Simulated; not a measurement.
# SrMnPF: parallel and opposed starts

A self-consistent run ends on one state, which hangs on the start. Several orders of SrMnPF are therefore started and their energies compared.

Program: an electronic-structure code. Level of theory: PBEsol; plane-wave spin-polarised DFT, collinear, default PAW files, self-consistent single point. Results are calculated unless marked as measured.

## Step 1: The starting structure

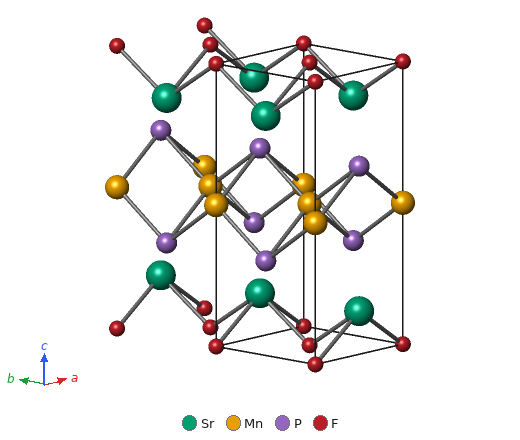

The starting structure, seen from a free direction (strontium teal, manganese orange, phosphorus purple, fluorine red). 1×2×1 cells are drawn. Some periodic images of atoms are drawn too.

## Step 2: Start 1: ferro ++

A self-consistent run from these starting moments shows which magnetic state they lead to.

All moments start parallel, the simplest order.

Contents of input.yaml:

```yaml
crystal:
  lattice:
    - [4.17743, 0.0, 0.0]
    - [0.0, 4.17743, 0.0]
    - [0.0, 0.0, 9.122368]
  atoms:
    - { symbol: Sr, position: [0.0, 0.5, 0.8475] }
    - { symbol: Sr, position: [0.5, 0.0, 0.1525] }
    - { symbol: Mn, position: [0.5, 0.5, 0.5], spin: 3.5 }
    - { symbol: Mn, position: [0.0, 0.0, 0.5], spin: 3.5 }
    - { symbol: P, position: [0.0, 0.5, 0.33457] }
    - { symbol: P, position: [0.5, 0.0, 0.66543] }
    - { symbol: F, position: [0.5, 0.5, 0.0] }
    - { symbol: F, position: [0.0, 0.0, 0.0] }
magnetization:
  spin_polarized: true
kpoints:
  mp_grid: { grid: [12, 12, 6] }
hamiltonian:
  xc: pbesol
scf:
  occupations: { method: fermi_dirac, width: 0.15 }
  lower_state_search: "off"
checkpoint:
  write: ground.run
  compress: false
  write_wavefunctions: false
  write_every: 100000
output:
  write_density: true
  write_potential: true
  elf: true
  volumetric_format: npy
```

Command:

```bash
$ dft run input.yaml --threads 4 --pin off --max-ram 8192MiB --backend cpu --events-out ev --progress --plain --runs-dir out
```

Numbers of over 12 decimals in the logs are rounded to 6 here.

The program printed:

```text
band count auto-derived: 50 (N_el = 74.0; filled up to band 37; 49 by the electrons, moments and atoms)
Engine: dft, x86_64-unknown-linux-gnu
Pseudopotentials: kind: paw
Pseudopotential: Sr, paw, valence charge 10, recommended cutoff 420 eV (normal), Sr.paw
Pseudopotential: Mn, paw, valence charge 15, recommended cutoff 420 eV (normal), Mn.paw
Pseudopotential: P, paw, valence charge 5, recommended cutoff 420 eV (normal), P.paw
Pseudopotential: F, paw, valence charge 7, recommended cutoff 420 eV (normal), F.paw
Functional definition: PBEsol
  exchange = pbesol_x
  correlation = pbesol_c
Crystal: 8 atoms, lattice volume = 159.194 Å³
Basis set: ecut = 420 eV, 3087 PW (Γ)
Bands: 50, of which v1, the nominal top of the filled ones, is band 37 counted from 1 (36 counted from 0)
Symmetry: 16 space group operations
Space group: P4/nmm (ITA 129), of the structure as read, at distance tolerance 5.4e-5 Å
Magnetic group: BNS 129.411 (UNI 1071), of the structure as read, at distance tolerance 5.4e-5 Å
k-points: 112 of 864
Non-local potential: Sr, projectors of the file, l = 0: 3, l = 1: 2, l = 2: 2
Non-local potential: Mn, projectors of the file, l = 0: 3, l = 1: 2, l = 2: 3, l = 3: 1
Non-local potential: P, projectors of the file, l = 0: 2, l = 1: 2, l = 2: 2
Non-local potential: F, projectors of the file, l = 0: 2, l = 1: 2, l = 2: 1
PAW form: soft (Blöchl's): semilocal exchange-correlation on the pseudo side does not see the compensation charge
PAW frozen core: Sr, regenerated for the run's functional, and the local potential with it (the file was generated under x = pbe(κ = 0.804, μ = 0.219515), c = pbe(β = 0.066725))
PAW frozen core: Mn, regenerated for the run's functional, and the local potential with it (the file was generated under x = pbe(κ = 0.804, μ = 0.219515), c = pbe(β = 0.066725))
PAW frozen core: P, regenerated for the run's functional, and the local potential with it (the file was generated under x = pbe(κ = 0.804, μ = 0.219515), c = pbe(β = 0.066725))
PAW frozen core: F, regenerated for the run's functional, and the local potential with it (the file was generated under x = pbe(κ = 0.804, μ = 0.219515), c = pbe(β = 0.066725))
PAW one-centre angular grid: Sr, 110 points (default); XC on 64 Gauss nodes
PAW one-centre angular grid: Mn, 590 points (default); XC on 64 Gauss nodes
PAW one-centre angular grid: P, 110 points (default); XC on 64 Gauss nodes
PAW one-centre angular grid: F, 110 points (default); XC on 64 Gauss nodes
Initial density: superposition of atomic densities (chi_scale 0.1, normalization cell, long waves of neutral atoms (reshape's long-wave potential 3.42 eV rms, cloud 2.52 Å wide))
Starting moments: Σ|m| = 7 μB on 2 of 8 sites
Initial wavefunctions: pseudopotential atomic-orbital guess
Functional: x = pbesol(κ = 0.804, μ = 0.123457), c = pbesol(β = 0.046)
SCF iter   1: F=—  HF=-17893.382018 eV  |F-HF|=—  |Δ(HF+E_count)|=         —  Δρ=4.17e-1 (↑2.65e-1 ↓4.17e-1)  dr2=1.74e3  dr2_m=2.19e1  M=0.734 μB ∫|m|=0.880 μB  β_m=0.30  ethr=3.10e-3  ⟨swp⟩=11.7  Hψ=60831  notcnv=0
preconditioner: auto → Kerker (q_TF=auto, 2.401 Å⁻¹)  [metal: Δε(μ)=0.001 eV  Ē_g=11.900 eV  σ=0.150 eV  W_gap=0.00  n_scr=38 (ndim 8)  ℏωp=21.6 eV  f_vac=0.000  D(μ)=5.13/eV (n_scr^D=38)]
spin=Collinear: Kerker preconditioning applied to the charge; magnetization (m = ρ↑ − ρ↓) channel mixes plain (no charge-response kernel on spin).
SCF iter   2: F=—  HF=-17833.481686 eV  |F-HF|=—  |Δ(HF+E_count)|=    5.99e1  Δρ=2.28e-1 (↑2.28e-1 ↓1.10e-1)  dr2=1.41e2  dr2_m=6.79e0  M=4.247 μB ∫|m|=4.467 μB  β_m=0.30  ethr=3.10e-3  ⟨swp⟩=11.9  Hψ=67086  notcnv=0  defer=128
Mixer restart at iter 2: flushing history
spin-set hold released at iteration 2 (the charge has settled, or the pull on large starting moments outlasts its swing): the magnetisation degrees of freedom join the quasi-Newton model from the next iteration; the mixer history was flushed
SCF iter   3: F=—  HF=-17813.508108 eV  |F-HF|=—  |Δ(HF+E_count)|=    2.00e1  Δρ=4.05e-2 (↑4.05e-2 ↓3.69e-2)  dr2=1.72e1  dr2_m=5.33e-2  M=5.292 μB ∫|m|=5.926 μB  β_m=0.29  ethr=3.10e-3  ⟨swp⟩=7.8  Hψ=38813  notcnv=0  defer=37
SCF iter   4: F=—  HF=-17812.215119 eV  |F-HF|=—  |Δ(HF+E_count)|=    1.29e0  Δρ=2.25e-2 (↑1.79e-2 ↓2.25e-2)  dr2=5.26e0  dr2_m=8.77e-2  M=5.786 μB ∫|m|=6.245 μB  β_m=0.43  ethr=3.10e-3  ⟨swp⟩=3.0  Hψ=22513  notcnv=0  defer=448
SCF iter   5: F=—  HF=-17811.751929 eV  |F-HF|=—  |Δ(HF+E_count)|=   4.63e-1  Δρ=1.54e-2 (↑1.54e-2 ↓8.08e-3)  dr2=3.60e0  dr2_m=1.13e-1  M=6.077 μB ∫|m|=6.578 μB  β_m=0.56  ethr=3.10e-3  ⟨swp⟩=3.0  Hψ=21567  notcnv=0  defer=337
SCF iter   6: F=—  HF=-17811.424895 eV  |F-HF|=—  |Δ(HF+E_count)|=   3.27e-1  Δρ=1.21e-2 (↑7.01e-3 ↓1.21e-2)  dr2=1.02e0  dr2_m=9.10e-2  M=6.662 μB ∫|m|=7.085 μB  β_m=0.58  ethr=3.10e-3  ⟨swp⟩=4.4  Hψ=15978  notcnv=0  defer=303
SCF iter   7: F=—  HF=-17811.262922 eV  |F-HF|=—  |Δ(HF+E_count)|=   1.62e-1  Δρ=7.35e-3 (↑7.35e-3 ↓6.79e-3)  dr2=3.26e-1  dr2_m=5.54e-2  M=7.194 μB ∫|m|=7.591 μB  β_m=0.79  ethr=1.38e-3  ⟨swp⟩=5.3  Hψ=20333  notcnv=0  defer=224
SCF iter   8: F=—  HF=-17811.207444 eV  |F-HF|=—  |Δ(HF+E_count)|=   5.55e-2  Δρ=4.13e-3 (↑4.13e-3 ↓1.54e-3)  dr2=9.28e-2  dr2_m=7.02e-3  M=7.494 μB ∫|m|=7.856 μB  β_m=0.89  ethr=4.41e-4  ⟨swp⟩=4.7  Hψ=19250  notcnv=0  defer=200
SCF iter   9: F=—  HF=-17811.190448 eV  |F-HF|=—  |Δ(HF+E_count)|=   1.70e-2  Δρ=1.03e-3 (↑1.03e-3 ↓8.31e-4)  dr2=8.38e-3  dr2_m=1.03e-4  M=7.759 μB ∫|m|=8.088 μB  β_m=0.95  ethr=1.25e-4  ⟨swp⟩=5.0  Hψ=21132  notcnv=0  defer=163
SCF iter  10: F=—  HF=-17811.190987 eV  |F-HF|=—  |Δ(HF+E_count)|=   5.40e-4  Δρ=8.25e-4 (↑8.25e-4 ↓4.43e-4)  dr2=3.48e-3  dr2_m=7.25e-5  M=7.763 μB ∫|m|=8.092 μB  β_m=0.97  ethr=1.13e-5  ⟨swp⟩=2.4  Hψ=14875  notcnv=0  defer=144
SCF iter  11: F=—  HF=-17811.190847 eV  |F-HF|=—  |Δ(HF+E_count)|=   1.41e-4  Δρ=1.53e-4 (↑1.23e-4 ↓1.53e-4)  dr2=1.00e-4  dr2_m=1.93e-5  M=7.733 μB ∫|m|=8.067 μB  β_m=0.99  ethr=4.70e-6  ⟨swp⟩=1.9  Hψ=11819  notcnv=0  defer=141
SCF iter  12: F=—  HF=-17811.190860 eV  |F-HF|=—  |Δ(HF+E_count)|=   1.37e-5  Δρ=1.19e-4 (↑5.15e-5 ↓1.19e-4)  dr2=1.02e-4  dr2_m=3.55e-6  M=7.724 μB ∫|m|=8.060 μB  β_m=0.99  ethr=1.35e-7  ⟨swp⟩=2.6  Hψ=18246  notcnv=0  defer=140
SCF iter  13: F=—  HF=-17811.190849 eV  |F-HF|=—  |Δ(HF+E_count)|=   1.14e-5  Δρ=7.08e-5 (↑7.08e-5 ↓5.31e-5)  dr2=3.07e-5  dr2_m=3.81e-7  M=7.722 μB ∫|m|=8.058 μB  β_m=0.83  ethr=1.35e-7  ⟨swp⟩=2.1  Hψ=14424  notcnv=0  defer=140
SCF iter  14: F=—  HF=-17811.190845 eV  |F-HF|=—  |Δ(HF+E_count)|=   3.36e-6  Δρ=2.20e-5 (↑2.20e-5 ↓1.17e-5)  dr2=1.70e-6  dr2_m=5.90e-8  M=7.726 μB ∫|m|=8.061 μB  β_m=0.75  ethr=4.14e-8  ⟨swp⟩=2.3  Hψ=16181  notcnv=0  defer=140
SCF iter  15: F=—  HF=-17811.190845 eV  |F-HF|=—  |Δ(HF+E_count)|=   1.84e-7  Δρ=4.03e-6 (↑4.03e-6 ↓3.48e-6)  dr2=1.11e-7  dr2_m=3.18e-9  M=7.725 μB ∫|m|=8.060 μB  β_m=0.71  ethr=2.30e-9  ⟨swp⟩=2.2  Hψ=15660  notcnv=0  defer=140
SCF iter  16: F=-17811.190845 eV  HF=-17811.190845 eV  |F-HF|=6.72e-9  |Δ(HF+E_count)|=   8.15e-9  Δρ=1.05e-6 (↑9.70e-7 ↓1.05e-6)  dr2=1.03e-8  dr2_m=2.30e-10  M=7.725 μB ∫|m|=8.060 μB  ethr=1.35e-10  ⟨swp⟩=13.5  Hψ=49090  notcnv=0
SCF 1 converged in 16 iterations: F = -17811.190845 eV  dr2 = 1.03e-8
  greatest PAW one-centre occupation: 1.002 electrons in one spin orbital (limit 2), on the Mn atom at site 3 (counted from 0), in its partial waves of l = 1
SCF converged after 16 iterations
Magnetization: 7.7252 μB (40.8626 up, 33.1374 down)
Absolute magnetization: 8.0608 μB (∫|ρ↑−ρ↓|, with the PAW one-centre terms)
Spin contamination: 0.2208 ħ² per cell (⟨S²⟩ above its minimum at these occupations)
Per-site moments (μB) at R_I (Å): [(0.00552503, 1.035207), (0.00552503, 1.035207), (3.538962, 1.062950), (3.538962, 1.062950), (-0.039613, 1.062950), (-0.039613, 1.062950), (0.00360259, 1.035207), (0.00360259, 1.035207)]
Free energy (F): -17811.190845 eV
Harris-Foulkes:  -17811.190845 eV  (|F-HF|=6.72e-9)
Internal energy: -17810.845816 eV  (E = F + TS)
E sigma→0 (E₀):  -17811.018331 eV
Entropy (-TS):   -0.345029 eV (-43.129 meV/atom)
Fermi energy:    8.454606 eV
--- Per-component energies (eV) ---
  E_band       = -871.542413
  E_kinetic    = 1637.843551
  E_local      = -8283.668013  (includes V_loc(G=0)·N_el)
  E_nonlocal   = 1120.030187
  E_hartree    = 3210.766068
  E_xc         = -842.561405
  E_vxc        = -929.761049  (∫ρ·V_xc dr)
  E_paw        = -9332.956316  (= ΣΔE_a)
  E_vpaw       = -837.516974  (= ΣTr[D̂ρ^β])
  E_aug_tail   = 0.004043  (compensation charges beyond the density's cutoff)
  E_ewald      = -5321.089004
  E_core_change = 0.785073  (= ΣΔE_core)
  E_smearing   = -0.345029  (= −TS)
  E_closure    = 0.000000  (closes the sum)
  Σ components = -17811.190845   (vs F -17811.190845, Δ=0.00e0)
--- Band table (eV; the first three rows and the last of 224) ---
  k-point 0 ↑: bands = [... 33 lower, 6.1483, 6.5229, 6.8770, 7.2960, 7.2960, 7.5041, 8.2857, 9.3705, ... 9 higher]
  k-point 1 ↑: bands = [... 33 lower, 6.1520, 6.5430, 6.8770, 7.2976, 7.2976, 7.5041, 8.2192, 9.3675, ... 9 higher]
  k-point 2 ↑: bands = [... 33 lower, 6.1594, 6.5849, 6.8769, 7.3007, 7.3007, 7.5041, 8.1013, 9.3615, ... 9 higher]
  k-point 111 ↓: bands = [... 33 lower, 7.9592, 8.5318, 8.5318, 9.6768, 9.6768, 9.8933, 9.8933, 10.9155, ... 9 higher]
```

Run time: 34 s. Hardware: 4 threads of Intel Xeon 6975P-C (Granite Rapids), shared host; peak memory 1.4 GiB.

In the SCF lines HF is the Harris–Foulkes energy and dr2 the Hartree energy of the density residual, in eV; the loop may stop once dr2 is under the threshold and the program's other checks hold. Hψ counts applications of the Hamiltonian.

Site moment by atom:

```
atom  site moment (μB)
 Sr1              0.01
 Sr2              0.01
 Mn3              3.54
 Mn4              3.54
  P5             -0.04
  P6             -0.04
  F7              0.00
  F8              0.00
```

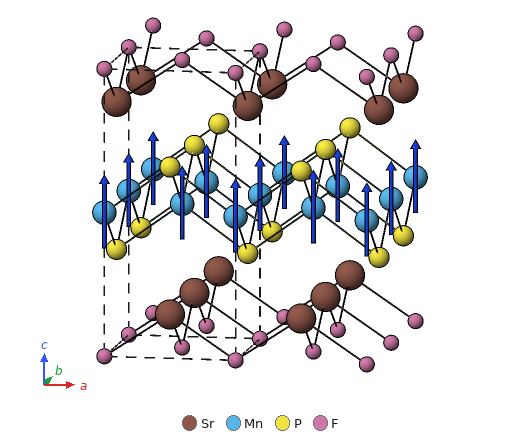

Site moment as arrows, the longest 3.54 μB. Up and down stand for the sign. Arrows give size and sign along the axis of quantisation, drawn up and down the page. 2×2×1 cells are drawn. Some periodic images of atoms are drawn too.

The run ends ferromagnetic, with moments up to 3.54 μB.

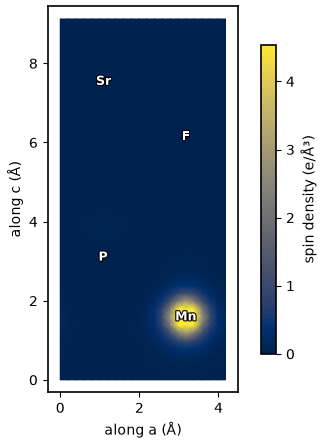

Spin density in the ac plane at fractional y = 0.000, with atoms of Sr and Mn and P and F within 0.2 Å of it. The map starts off the cell's origin, so that atoms lie inside it.

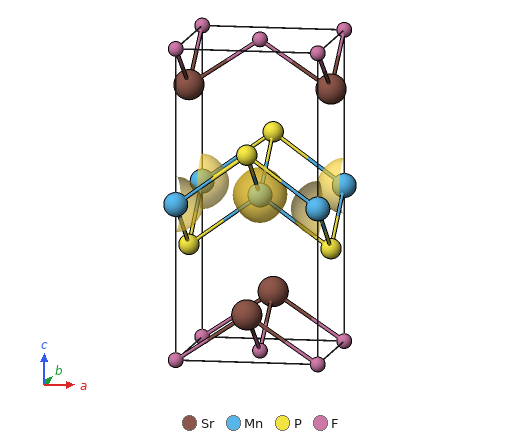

Surface of spin density = 0.39 e/Å³, which holds about 70 % of the integral of its size.

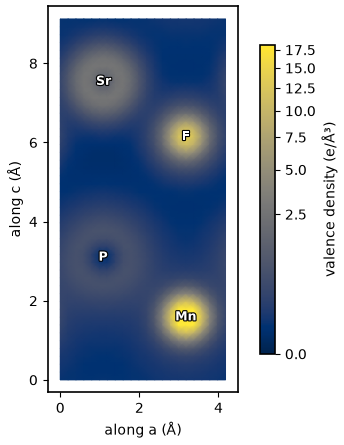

Valence density in the ac plane at fractional y = 0.000, with atoms of Sr and Mn and P and F within 0.2 Å of it. It is the smooth field of the valence electrons, not physical close to the nuclei. The map starts off the cell's origin, so that atoms lie inside it. The colour scale is stretched toward low values.

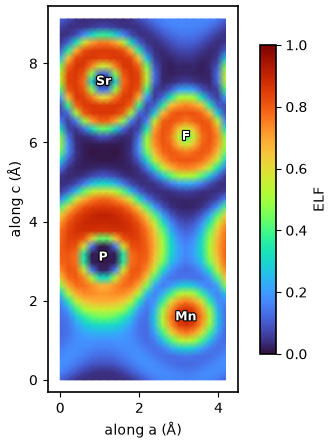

ELF in the ac plane at fractional y = 0.000, with atoms of Sr and Mn and P and F within 0.2 Å of it. It is the smooth field of the valence electrons, not physical close to the nuclei. The map starts off the cell's origin, so that atoms lie inside it.

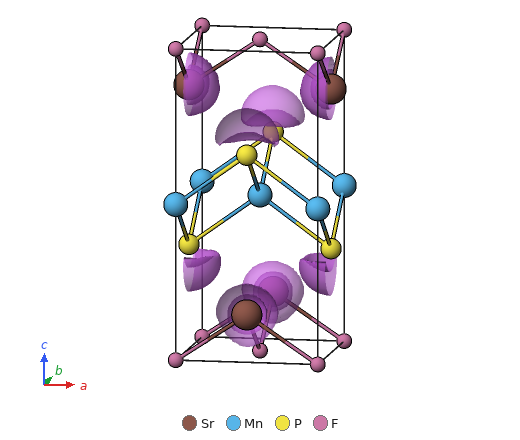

Surface of ELF = 0.83.

## Step 3: Start 2: antiferro +−

Now an order with opposed moments, at the same cutoff and smearing.

Changes to input.yaml since step 2:

```diff
@@ -9,3 +9,3 @@
     - { symbol: Mn, position: [0.5, 0.5, 0.5], spin: 3.5 }
-    - { symbol: Mn, position: [0.0, 0.0, 0.5], spin: 3.5 }
+    - { symbol: Mn, position: [0.0, 0.0, 0.5], spin: -3.5 }
     - { symbol: P, position: [0.0, 0.5, 0.33457] }
@@ -28,6 +28 @@
   write_every: 100000
-output:
-  write_density: true
-  write_potential: true
-  elf: true
-  volumetric_format: npy
```

The program printed:

```text
[...]
Crystal: 8 atoms, lattice volume = 159.194 Å³
Basis set: ecut = 420 eV, 3087 PW (Γ)
Bands: 50, of which v1, the nominal top of the filled ones, is band 37 counted from 1 (36 counted from 0)
Symmetry: 8 space group operations
[...]
k-points: 112 of 864 (time reversal used)
[...]
Starting moments: Σ|m| = 7 μB on 2 of 8 sites
Starting magnetic order: antiferromagnet; an inversion exchanges its spin sublattices: spin-degenerate at every k-point
[...]
SCF iter   1: F=—  HF=-17893.406153 eV  |F-HF|=—  |Δ(HF+E_count)|=         —  Δρ=3.49e-1 (↑3.49e-1 ↓3.49e-1)  dr2=1.74e3  dr2_m=2.18e1  M=-0.000 μB ∫|m|=0.656 μB  β_m=0.30  ethr=3.10e-3  ⟨swp⟩=11.3  Hψ=62911  notcnv=0
[...]
SCF iter  19: F=-17811.987382 eV  HF=-17811.987382 eV  |F-HF|=4.53e-9  |Δ(HF+E_count)|=   1.00e-8  Δρ=8.32e-7 (↑8.32e-7 ↓8.00e-7)  dr2=6.55e-9  dr2_m=8.01e-12  M=-0.000 μB ∫|m|=8.190 μB  ethr=1.35e-10  ⟨swp⟩=1.1  Hψ=23398  notcnv=0
SCF 1 converged in 19 iterations: F = -17811.987382 eV  dr2 = 6.55e-9
[...]
SCF converged after 19 iterations
Magnetization: -0.0000 μB (37.0000 up, 37.0000 down)
Absolute magnetization: 8.1893 μB (∫|ρ↑−ρ↓|, with the PAW one-centre terms)
[...]
Per-site moments (μB) at R_I (Å): [(-3.6255887163048215e-8, 1.035207), (-3.6255886858867474e-8, 1.035207), (3.651271, 1.062950), (-3.651272, 1.062950), (6.729973341141079e-7, 1.062950), (6.729973341135746e-7, 1.062950), (-0.00269749, 1.035207), (0.00269762, 1.035207)]
Free energy (F): -17811.987382 eV
[...]
Internal energy: -17811.925563 eV  (E = F + TS)
E sigma→0 (E₀):  -17811.956473 eV
Entropy (-TS):   -0.061819 eV (-7.727 meV/atom)
Fermi energy:    8.463035 eV
[...]
```

It took 52 s on 4 threads; peak memory 1.4 GiB; 3.3 min of CPU time.

Site moment by atom:

```
atom  site moment (μB)
 Sr1              0.00
 Sr2              0.00
 Mn3              3.65
 Mn4             -3.65
  P5              0.00
  P6              0.00
  F7              0.00
  F8              0.00
```

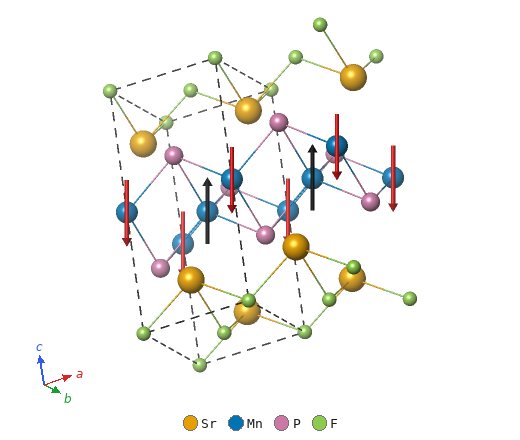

Site moment as arrows, the longest 3.65 μB. Up and down stand for the sign. Arrows give size and sign along the axis of quantisation, drawn up and down the page. The two directions have two colours. 2×1×1 cells are drawn. Some periodic images of atoms are drawn too.

The run ends antiferromagnetic, with moments up to 3.65 μB, 99.6 meV an atom below the first run in free energy.

## Step 4: Start 3: antiferro q=(1/2,1/2,0) +−+−

Wavevectors q are in fractions of the reciprocal vectors of the first cell as typed.

The cell is doubled to 16 atoms to hold this order.

Contents of input.yaml:

```yaml
crystal:
  lattice:
    - [8.35486, 0.0, 0.0]
    - [4.17743, 4.17743, 0.0]
    - [0.0, 0.0, 9.122368]
  atoms:
    - { symbol: Sr, position: [0.75, 0.5, 0.8475] }
    - { symbol: Sr, position: [0.25, 0.5, 0.8475] }
    - { symbol: Sr, position: [0.25, 0.0, 0.1525] }
    - { symbol: Sr, position: [0.75, 0.0, 0.1525] }
    - { symbol: Mn, position: [0.0, 0.5, 0.5], spin: 3.5 }
    - { symbol: Mn, position: [0.5, 0.5, 0.5], spin: -3.5 }
    - { symbol: Mn, position: [0.0, 0.0, 0.5], spin: 3.5 }
    - { symbol: Mn, position: [0.5, 0.0, 0.5], spin: -3.5 }
    - { symbol: P, position: [0.75, 0.5, 0.33457] }
    - { symbol: P, position: [0.25, 0.5, 0.33457] }
    - { symbol: P, position: [0.25, 0.0, 0.66543] }
    - { symbol: P, position: [0.75, 0.0, 0.66543] }
    - { symbol: F, position: [0.0, 0.5, 0.0] }
    - { symbol: F, position: [0.5, 0.5, 0.0] }
    - { symbol: F, position: [0.0, 0.0, 0.0] }
    - { symbol: F, position: [0.5, 0.0, 0.0] }
magnetization:
  spin_polarized: true
kpoints:
  mp_grid: { grid: [6, 12, 6] }
hamiltonian:
  xc: pbesol
scf:
  occupations: { method: fermi_dirac, width: 0.15 }
  lower_state_search: "off"
checkpoint:
  write: ground.run
  compress: false
  write_wavefunctions: false
  write_every: 100000
```

The program printed:

```text
[...]
Crystal: 16 atoms, lattice volume = 318.387 Å³
Basis set: ecut = 420 eV, 6219 PW (Γ)
Bands: 100, of which v1, the nominal top of the filled ones, is band 74 counted from 1 (73 counted from 0)
Symmetry: 8 space group operations
[...]
k-points: 100 of 432
[...]
Starting moments: Σ|m| = 14 μB on 4 of 16 sites
[...]
Free energy (F): -35623.486482 eV
[...]
Internal energy: -35623.302936 eV  (E = F + TS)
E sigma→0 (E₀):  -35623.394709 eV
Entropy (-TS):   -0.183546 eV (-11.472 meV/atom)
Fermi energy:    8.355156 eV
[...]
[key lines of the parts left out:]
SCF converged after 17 iterations
Magnetization: 0.0000 μB (74.0000 up, 74.0000 down)
```

It took 50 s on 4 threads; peak memory 3.5 GiB.

(Part 1 of 2 ends here.)

[Logs and program files are shortened in this print: banners, set-up blocks, solver, clock and traceback lines can be left out without a mark of their own.]

[Logs are printed without paths, hosts, clocks, repeated set-up lines and the standing remarks that a program may print on its own settings, such as how far it seeks lower states.]

[Hosts, paths, dates, database ids (printed as entryN), source tags and the programs' standing remarks are cut or masked in the printed files.]

[Where a cell is said to come from a database of computed structures, the database is the Materials Project.]
